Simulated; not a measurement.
# C₁₀H₁₉N₂Sc: a spread of methods and bases

Aim: run C₁₀H₁₉N₂Sc under a spread of inputs, and see what each costs and gives.

Computed with an electronic-structure code, Gaussian basis. Level: the settings change from run to run.

## Step 1: The geometry

An earlier PBE0-D4 in a triple-zeta def2 set relaxation fixed the geometry.

SMILES `C[N](C)[Sc]1234([N](C)C)[C@@H]5[C@H]1[C@H]2[C@@]3(C)[C@@H]54`, 32 atoms, charge 0, spin multiplicity 1.

Atoms are counted from 1 here; the program's logs count them from 0.

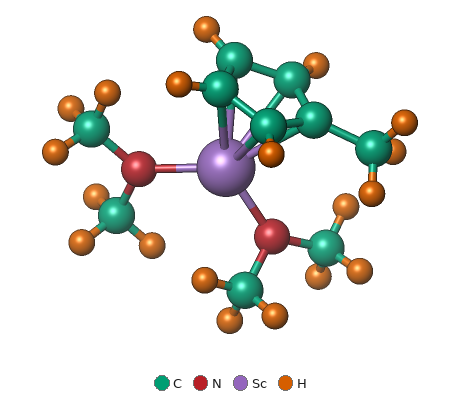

The structure; carbon teal, nitrogen red, scandium purple, hydrogen orange.

## Step 2: B2GP-PLYP/6-31G

Options: multiplicity 3.

File in.yaml:

```yaml
crystal:
  periodic: [false, false, false]
  atoms:
    - {symbol: C, position_ang: [-2.599946, -1.444097, -0.079951]}
    - {symbol: N, position_ang: [-1.682981, -0.413188, 0.301847]}
    - {symbol: C, position_ang: [-2.157360, 0.354068, 1.423056]}
    - {symbol: Sc, position_ang: [0.173132, 0.191990, -0.114723]}
    - {symbol: N, position_ang: [0.304864, 2.157423, -0.522369]}
    - {symbol: C, position_ang: [1.456498, 2.969557, -0.817058]}
    - {symbol: C, position_ang: [-0.890639, 2.966553, -0.575665]}
    - {symbol: C, position_ang: [2.594933, -0.255132, 0.173529]}
    - {symbol: C, position_ang: [2.282019, -0.539095, -1.166581]}
    - {symbol: C, position_ang: [1.409101, -1.656063, -1.177310]}
    - {symbol: C, position_ang: [1.190053, -2.075175, 0.152654]}
    - {symbol: C, position_ang: [0.400291, -3.260406, 0.595686]}
    - {symbol: C, position_ang: [1.906334, -1.186146, 0.986286]}
    - {symbol: H, position_ang: [-2.206955, -2.017609, -0.923938]}
    - {symbol: H, position_ang: [-3.576277, -1.036863, -0.389974]}
    - {symbol: H, position_ang: [-2.800735, -2.155142, 0.739151]}
    - {symbol: H, position_ang: [-3.078051, 0.920485, 1.203936]}
    - {symbol: H, position_ang: [-1.412139, 1.106776, 1.736369]}
    - {symbol: H, position_ang: [-2.362224, -0.271426, 2.307493]}
    - {symbol: H, position_ang: [1.379688, 3.442408, -1.809980]}
    - {symbol: H, position_ang: [1.578944, 3.789395, -0.089970]}
    - {symbol: H, position_ang: [2.373669, 2.378199, -0.804041]}
    - {symbol: H, position_ang: [-0.874486, 3.781364, 0.167204]}
    - {symbol: H, position_ang: [-1.014695, 3.442226, -1.561936]}
    - {symbol: H, position_ang: [-1.786036, 2.366180, -0.393234]}
    - {symbol: H, position_ang: [3.228202, 0.546374, 0.526250]}
    - {symbol: H, position_ang: [2.634506, 0.001447, -2.033402]}
    - {symbol: H, position_ang: [0.996924, -2.130653, -2.058799]}
    - {symbol: H, position_ang: [-0.111804, -3.071747, 1.541034]}
    - {symbol: H, position_ang: [1.052998, -4.127194, 0.739497]}
    - {symbol: H, position_ang: [-0.354278, -3.537304, -0.141979]}
    - {symbol: H, position_ang: [1.946441, -1.237232, 2.066908]}
basis:
  gaussian: {orbitals: 6-31G}
magnetization: {spin_polarized: true, initial_magnetization: 2}
hamiltonian: {xc: {name: B2GP-PLYP}}
output: {forces: true}
```

Launch:

```bash
> dft run in.yaml --threads 11 --pin off --events-out ev --progress --plain --max-ram 110592MiB --backend cpu
```

What it wrote (excerpt; [...] marks lines left out):

```text
Functional definition: B2GP-PLYP
  name "B2GP-PLYP"
  cite "Karton, Tarnopolsky, Lamère, Schatz & Martin, J. Phys. Chem. A 112, 12868 (2008) doi:10.1021/jp801805p"
  cite "Becke, Phys. Rev. A 38, 3098 (1988) doi:10.1103/PhysRevA.38.3098"
  cite "Lee, Yang & Parr, Phys. Rev. B 37, 785 (1988) doi:10.1103/PhysRevB.37.785"
[...]
2542 factors; integrals over basis functions are off by at most 1.7e-4 eV
[...]
mean field -34304.69802894 eV, -1260.6744000040 hartree, gradient 7.9e-6 eV, S^2 2.010295; 4 other end points of the search recorded, 0 dependent functions left out
17 core orbitals not correlated: weight in the atoms' cores, before any rotation towards them, 1.000 or more for the frozen orbitals, at most 0.000 for the correlated occupied ones
reference -34304.69824297 eV, -1260.6744078695 hartree; 41, 39 occupied and 117, 119 virtual orbitals, 2542 factors
second order -41.99520040 eV of doubles, -0.00000000 eV of singles
[...]
Total energy: -34319.81651511 eV, -1261.2299941233 hartree
Atom 0 at    -2.599946    -1.444097    -0.079951 Å, force    -0.531701    -1.144920    -1.034538 eV/Å
Atom 1 at    -1.682981    -0.413188     0.301847 Å, force    -3.306589    -1.240990     1.016359 eV/Å
Atom 2 at    -2.157360     0.354068     1.423056 Å, force    -0.034974     1.308894     1.475608 eV/Å
Atom 3 at     0.173132     0.191990    -0.114723 Å, force     3.199522     1.303481    -1.027435 eV/Å
[...]
Atom 16 at    -3.078051     0.920485     1.203936 Å, force    -0.007254    -0.295822    -0.261902 eV/Å
Atom 17 at    -1.412139     1.106776     1.736369 Å, force    -0.072531    -0.268577    -0.147444 eV/Å
Atom 18 at    -2.362224    -0.271426     2.307493 Å, force     0.016758    -0.078129    -0.294729 eV/Å
Atom 19 at     1.379688     3.442408    -1.809980 Å, force     0.016825     0.046270    -0.098310 eV/Å
Atom 20 at     1.578944     3.789395    -0.089970 Å, force     0.047362     0.086605     0.054729 eV/Å
Atom 21 at     2.373669     2.378199    -0.804041 Å, force    -0.021062    -0.027083     0.011388 eV/Å
Atom 22 at    -0.874486     3.781364     0.167204 Å, force    -0.083050     0.069592     0.083721 eV/Å
Atom 23 at    -1.014695     3.442226    -1.561936 Å, force    -0.105998     0.050872    -0.061062 eV/Å
Atom 24 at    -1.786036     2.366180    -0.393234 Å, force    -0.142757    -0.032710    -0.002183 eV/Å
Atom 25 at     3.228202     0.546374     0.526250 Å, force     0.001751    -0.033304     0.010868 eV/Å
Atom 26 at     2.634506     0.001447    -2.033402 Å, force    -0.003704    -0.039092     0.000961 eV/Å
Atom 27 at     0.996924    -2.130653    -2.058799 Å, force     0.142344    -0.035280    -0.001459 eV/Å
Atom 28 at    -0.111804    -3.071747     1.541034 Å, force    -0.059204    -0.024349     0.173121 eV/Å
Atom 29 at     1.052998    -4.127194     0.739497 Å, force    -0.053097    -0.102707     0.042987 eV/Å
Atom 30 at    -0.354278    -3.537304    -0.141979 Å, force    -0.079920    -0.077250    -0.112299 eV/Å
Atom 31 at     1.946441    -1.237232     2.066908 Å, force     0.138984    -0.056833    -0.047640 eV/Å
Dipole moment:    -1.313274    -0.376547     0.452199 e Å
```

Run time: 72 s. Hardware: 11 threads of AMD EPYC 7R13, shared host; peak memory 1.5 GiB.

Largest force 3.675 eV/Å, dipole 6.91 D, ⟨S²⟩ 2.010.

## Step 3: HF/ANO-RCC-VTZP

Options: charge +1, multiplicity 2, density fitting with def2-universal-jkfit.

Changes to in.yaml since step 2:

```diff
@@ -36,5 +36,5 @@
 basis:
-  gaussian: {orbitals: 6-31G}
-magnetization: {spin_polarized: true, initial_magnetization: 2}
-hamiltonian: {xc: {name: B2GP-PLYP}}
-output: {forces: true}
+  gaussian: {orbitals: ANO-RCC-VTZP, fitting: {mean_field: def2-universal-jkfit}}
+total_charge: 1
+magnetization: {spin_polarized: true, initial_magnetization: 1}
+hamiltonian: {xc: {name: HF}}
```

Launch:

```bash
> dft run in.yaml --threads 11 --pin off --events-out ev --progress --plain --max-ram 110592MiB --backend cuda --devices 0, --max-vram 75GiB
```

What it wrote:

```text
Functional definition: HF
  name "HF"
  cite "Fock, Z. Phys. 61, 126 (1930) doi:10.1007/BF01340294"
  parent pbe
  exchange = exact_x
  correlation = 0
1510 factors; integrals over basis functions are off by at most 4.8e-1 eV
mean field evaluation 1: about -34330.9319 eV, gradient 5.2e1 eV
mean field evaluation 2: about -34341.3559 eV, gradient 3.1e1 eV
mean field evaluation 4: about -34346.2491 eV, gradient 3.3e0 eV
mean field evaluation 8: about -34346.4480 eV, gradient 1.3e-2 eV
mean field evaluation 16: about -34343.3200 eV, gradient 9.2e-1 eV
mean field evaluation 32: about -34345.1672 eV, gradient 2.7e0 eV
mean field evaluation 64: about -34345.3323 eV, gradient 4.3e0 eV
mean field evaluation 96: about -34344.9117 eV, gradient 4.7e-1 eV
mean field -34346.44804611 eV, -1262.2086848360 hartree, gradient 2.2e-5 eV, S^2 0.763596; 2 other end points of the search recorded, 0 dependent functions left out
reference -34346.44804611 eV, -1262.2086848360 hartree; 57, 56 occupied and 628, 629 virtual orbitals, 1510 factors
Total energy: -34346.44804611 eV, -1262.2086848360 hartree
Relativity: scalar
```

Wall time 28 s (1 × H100 with 11 threads of AMD EPYC 7R13, shared host); peak host memory 1.5 GiB.

⟨S²⟩ 0.764.

## Step 4: MP2/pcseg-2

Set apart from the defaults: charge +1, multiplicity 2.

Changes to in.yaml since step 3:

```diff
@@ -36,3 +36,3 @@
 basis:
-  gaussian: {orbitals: ANO-RCC-VTZP, fitting: {mean_field: def2-universal-jkfit}}
+  gaussian: {orbitals: pcseg-2}
 total_charge: 1
@@ -40 +40,3 @@
 hamiltonian: {xc: {name: HF}}
+correlation: {method: mp2}
+output: {forces: true}
```

Launched as before.

What it wrote (excerpt; [...] marks lines left out):

```text
Functional definition: HF
  name "HF"
  cite "Fock, Z. Phys. 61, 126 (1930) doi:10.1007/BF01340294"
  parent pbe
[...]
4137 factors; integrals over basis functions are off by at most 1.1e-3 eV
[...]
mean field -34242.69929413 eV, -1258.3959885241 hartree, gradient 2.6e-6 eV, S^2 0.763474; 6 other end points of the search recorded, 0 dependent functions left out
17 core orbitals not correlated: weight in the atoms' cores, before any rotation towards them, 1.000 or more for the frozen orbitals, at most 0.000 for the correlated occupied ones
reference -34242.69929413 eV, -1258.3959885241 hartree; 40, 39 occupied and 625, 626 virtual orbitals, 4137 factors
second order -65.06927055 eV of doubles, -0.00000000 eV of singles
[...]
Total energy: -34307.76856469 eV, -1260.7872401114 hartree
Atom 0 at    -2.599946    -1.444097    -0.079951 Å, force    -0.571622    -0.713870    -0.250160 eV/Å
[...]
Atom 22 at    -0.874486     3.781364     0.167204 Å, force     0.283822    -0.288965    -0.200234 eV/Å
Atom 23 at    -1.014695     3.442226    -1.561936 Å, force     0.307708    -0.159536     0.256815 eV/Å
Atom 24 at    -1.786036     2.366180    -0.393234 Å, force     0.280162     0.059660    -0.014412 eV/Å
Atom 25 at     3.228202     0.546374     0.526250 Å, force     0.041649    -0.112836    -0.001427 eV/Å
Atom 26 at     2.634506     0.001447    -2.033402 Å, force     0.051724    -0.104395     0.025166 eV/Å
Atom 27 at     0.996924    -2.130653    -2.058799 Å, force     0.067867     0.021866     0.078000 eV/Å
Atom 28 at    -0.111804    -3.071747     1.541034 Å, force     0.097527    -0.016171    -0.131530 eV/Å
Atom 29 at     1.052998    -4.127194     0.739497 Å, force    -0.092223     0.193277    -0.041086 eV/Å
Atom 30 at    -0.354278    -3.537304    -0.141979 Å, force     0.128252     0.047009     0.091691 eV/Å
Atom 31 at     1.946441    -1.237232     2.066908 Å, force     0.033471    -0.026046    -0.099528 eV/Å
Dipole moment:    -0.107972     1.415208    -0.181023 e Å
```

It took 29 s on 1 × H100 with 11 threads of AMD EPYC 7R13, shared host; peak host memory 5.5 GiB.

Largest force 4.605 eV/Å, ⟨S²⟩ 0.763.

## Step 5: HSE06/aug-pcseg-2

Set apart from the defaults: charge -1, multiplicity 2, atoms shaken by 0.03 Å, high accuracy, the search for lower states set to full.

File in.yaml:

```yaml
crystal:
  periodic: [false, false, false]
  atoms:
    - {symbol: C, position_ang: [-2.565789, -1.525602, -0.070172]}
    - {symbol: N, position_ang: [-1.673953, -0.405188, 0.303603]}
    - {symbol: C, position_ang: [-2.148111, 0.354518, 1.440332]}
    - {symbol: Sc, position_ang: [0.151444, 0.198249, -0.121336]}
    - {symbol: N, position_ang: [0.296723, 2.161521, -0.586873]}
    - {symbol: C, position_ang: [1.457180, 2.943250, -0.810578]}
    - {symbol: C, position_ang: [-0.871804, 2.967448, -0.584222]}
    - {symbol: C, position_ang: [2.612053, -0.206064, 0.153656]}
    - {symbol: C, position_ang: [2.289227, -0.536061, -1.181918]}
    - {symbol: C, position_ang: [1.458833, -1.652586, -1.174672]}
    - {symbol: C, position_ang: [1.207340, -2.103875, 0.125416]}
    - {symbol: C, position_ang: [0.430044, -3.286726, 0.583615]}
    - {symbol: C, position_ang: [1.980293, -1.226764, 0.969474]}
    - {symbol: H, position_ang: [-2.229038, -2.014144, -0.897853]}
    - {symbol: H, position_ang: [-3.595525, -0.999505, -0.378334]}
    - {symbol: H, position_ang: [-2.802096, -2.148944, 0.755728]}
    - {symbol: H, position_ang: [-3.126537, 0.946095, 1.184129]}
    - {symbol: H, position_ang: [-1.390428, 1.099391, 1.780458]}
    - {symbol: H, position_ang: [-2.361243, -0.293408, 2.297255]}
    - {symbol: H, position_ang: [1.337854, 3.397520, -1.810886]}
    - {symbol: H, position_ang: [1.590769, 3.735920, -0.108708]}
    - {symbol: H, position_ang: [2.370204, 2.329570, -0.872726]}
    - {symbol: H, position_ang: [-0.875009, 3.787085, 0.183823]}
    - {symbol: H, position_ang: [-1.017076, 3.461684, -1.511752]}
    - {symbol: H, position_ang: [-1.805424, 2.353974, -0.386653]}
    - {symbol: H, position_ang: [3.237581, 0.599041, 0.499620]}
    - {symbol: H, position_ang: [2.628828, -0.060117, -2.005989]}
    - {symbol: H, position_ang: [0.986917, -2.105176, -2.064526]}
    - {symbol: H, position_ang: [-0.089360, -3.032409, 1.564870]}
    - {symbol: H, position_ang: [1.082856, -4.095535, 0.756853]}
    - {symbol: H, position_ang: [-0.400861, -3.508333, -0.114123]}
    - {symbol: H, position_ang: [1.924315, -1.226884, 2.043228]}
basis:
  gaussian: {orbitals: aug-pcseg-2}
total_charge: -1
magnetization: {spin_polarized: true, initial_magnetization: 1}
hamiltonian: {xc: {name: HSE06}}
accuracy: high
scf: {lower_state_search: full}
output: {forces: true}
```

Same command.

What it wrote:

```text
Functional definition: HSE06
  name "HSE06"
  cite "Heyd, Scuseria & Ernzerhof, J. Chem. Phys. 118, 8207 (2003) doi:10.1063/1.1564060"
  cite "Krukau, Vydrov, Izmaylov & Scuseria, J. Chem. Phys. 125, 224106 (2006) doi:10.1063/1.2404663"
  cite "Heyd & Scuseria, J. Chem. Phys. 120, 7274 (2004) doi:10.1063/1.1668634"
  cite "Ernzerhof & Perdew, J. Chem. Phys. 109, 3313 (1998) doi:10.1063/1.476928"
  cite "Perdew, Burke & Ernzerhof, Phys. Rev. Lett. 77, 3865 (1996) doi:10.1103/PhysRevLett.77.3865"
  parent pbe
  parameter a = 0.25
  parameter omega = 0.11/bohr
  # The whole range is PBE's own exchange, as in plane waves. The composition of these papers is wPBEh.
  exchange = pbe_x - a*pbe_x_sr(omega) + a*exact_x_sr(omega)
  correlation = pbe_c
15325 factors; integrals over basis functions are off by at most 2.8e-8 eV
351 factors; integrals over basis functions are off by at most 1.2e-9 eV
mean field evaluation 1: about -34306.7597 eV, gradient 8.6e1 eV
mean field evaluation 2: about -34306.9207 eV, gradient 8.5e1 eV
mean field evaluation 4: about -34238.0348 eV, gradient 1.7e2 eV
mean field evaluation 8: about -34343.9349 eV, gradient 3.7e0 eV
mean field evaluation 16: about -34344.0400 eV, gradient 8.7e-2 eV
mean field evaluation 32: about -34344.0401 eV, gradient 3.3e-4 eV
mean field evaluation 64: about -34343.1222 eV, gradient 6.6e0 eV
mean field evaluation 96: about -34344.0073 eV, gradient 1.6e0 eV
mean field evaluation 128: about -34301.3248 eV, gradient 8.3e1 eV
mean field evaluation 160: about -33864.9580 eV, gradient 2.4e2 eV
mean field evaluation 192: about -33868.9658 eV, gradient 2.4e2 eV
mean field evaluation 224: about -33865.2625 eV, gradient 2.4e2 eV
mean field evaluation 256: about -33868.6540 eV, gradient 2.4e2 eV
mean field evaluation 288: about -33832.1073 eV, gradient 2.4e2 eV
mean field evaluation 320: about -33852.5119 eV, gradient 2.4e2 eV
mean field evaluation 352: about -33848.7979 eV, gradient 2.4e2 eV
mean field evaluation 384: about -33850.4741 eV, gradient 2.4e2 eV
mean field evaluation 416: about -33864.1989 eV, gradient 2.4e2 eV
mean field evaluation 448: about -33859.3359 eV, gradient 2.4e2 eV
mean field evaluation 480: about -33860.4124 eV, gradient 2.4e2 eV
mean field evaluation 512: about -33843.2780 eV, gradient 2.3e2 eV
mean field evaluation 544: about -34317.2904 eV, gradient 2.4e1 eV
mean field evaluation 576: about -34257.9556 eV, gradient 5.1e1 eV
mean field -34344.04007562 eV, -1262.1201935527 hartree, gradient 7.5e-8 eV, S^2 0.751180; 15 other end points of the search recorded, 4 dependent functions left out
the calculation of the forces begins
reference -34344.04007971 eV, -1262.1201937028 hartree; 58, 57 occupied and 1008, 1009 virtual orbitals, 15325 factors
Total energy: -34344.04007971 eV, -1262.1201937028 hartree
Atom 0 at    -2.565789    -1.525602    -0.070172 Å, force    -2.278774     5.220485     1.319238 eV/Å
Atom 1 at    -1.673953    -0.405188     0.303603 Å, force    -1.008027    -1.258175     0.201442 eV/Å
Atom 2 at    -2.148111     0.354518     1.440332 Å, force    -1.067051     0.488729    -0.857117 eV/Å
Atom 3 at     0.151444     0.198249    -0.121336 Å, force     0.891639    -0.101064    -0.089792 eV/Å
Atom 4 at     0.296723     2.161521    -0.586873 Å, force    -0.075032    -0.583844     0.858369 eV/Å
Atom 5 at     1.457180     2.943250    -0.810578 Å, force     0.123799    -0.740380    -1.733708 eV/Å
Atom 6 at    -0.871804     2.967448    -0.584222 Å, force    -1.235135    -0.521905     1.559115 eV/Å
Atom 7 at     2.612053    -0.206064     0.153656 Å, force    -0.610769    -1.878463     0.384894 eV/Å
Atom 8 at     2.289227    -0.536061    -1.181918 Å, force    -0.245114    -0.628918     2.605158 eV/Å
Atom 9 at     1.458833    -1.652586    -1.174672 Å, force    -1.289863    -1.140287    -1.436695 eV/Å
Atom 10 at     1.207340    -2.103875     0.125416 Å, force     1.348781     1.114512     0.950149 eV/Å
Atom 11 at     0.430044    -3.286726     0.583615 Å, force    -1.910602     1.788108     0.755365 eV/Å
Atom 12 at     1.980293    -1.226764     0.969474 Å, force    -0.586683     0.830472    -0.866892 eV/Å
Atom 13 at    -2.229038    -2.014144    -0.897853 Å, force     1.090052    -1.543168    -2.191155 eV/Å
Atom 14 at    -3.595525    -0.999505    -0.378334 Å, force     1.548296    -1.266076     0.427652 eV/Å
Atom 15 at    -2.802096    -2.148944     0.755728 Å, force    -0.104996    -0.972338     0.876626 eV/Å
Atom 16 at    -3.126537     0.946095     1.184129 Å, force     1.280231    -0.727167     0.474819 eV/Å
Atom 17 at    -1.390428     1.099391     1.780458 Å, force    -0.319066    -0.262584    -0.205579 eV/Å
Atom 18 at    -2.361243    -0.293408     2.297255 Å, force    -0.118298     0.033883     0.207863 eV/Å
Atom 19 at     1.337854     3.397520    -1.810886 Å, force     0.366990     0.411955    -0.044866 eV/Å
Atom 20 at     1.590769     3.735920    -0.108708 Å, force     0.213379     0.826532     0.855623 eV/Å
Atom 21 at     2.370204     2.329570    -0.872726 Å, force    -0.277459     0.213625     0.227223 eV/Å
Atom 22 at    -0.875009     3.787085     0.183823 Å, force     0.146726    -0.388484    -0.170732 eV/Å
Atom 23 at    -1.017076     3.461684    -1.511752 Å, force    -0.255245     0.673636    -1.386459 eV/Å
Atom 24 at    -1.805424     2.353974    -0.386653 Å, force     0.977510     0.599196    -0.245420 eV/Å
Atom 25 at     3.237581     0.599041     0.499620 Å, force     0.011556     0.055204     0.054619 eV/Å
Atom 26 at     2.628828    -0.060117    -2.005989 Å, force     0.895264     1.515328    -2.516792 eV/Å
Atom 27 at     0.986917    -2.105176    -2.064526 Å, force     0.457713     0.283969     0.432305 eV/Å
Atom 28 at    -0.089360    -3.032409     1.564870 Å, force     0.654870    -0.382741    -1.008562 eV/Å
Atom 29 at     1.082856    -4.095535     0.756853 Å, force     0.550666    -1.333423     0.055951 eV/Å
Atom 30 at    -0.400861    -3.508333    -0.114123 Å, force     0.617771    -0.268151     0.219237 eV/Å
Atom 31 at     1.924315    -1.226884     2.043228 Å, force     0.206871    -0.058465     0.288123 eV/Å
Dipole moment:     0.469328    -0.272854    -0.238449 e Å
```

It took 5.1 min on 1 × H100 with 11 threads of AMD EPYC 7R13, shared host; peak host memory 5.2 GiB.

Largest force 5.847 eV/Å, ⟨S²⟩ 0.751.

(Part 1 of 2 ends here.)
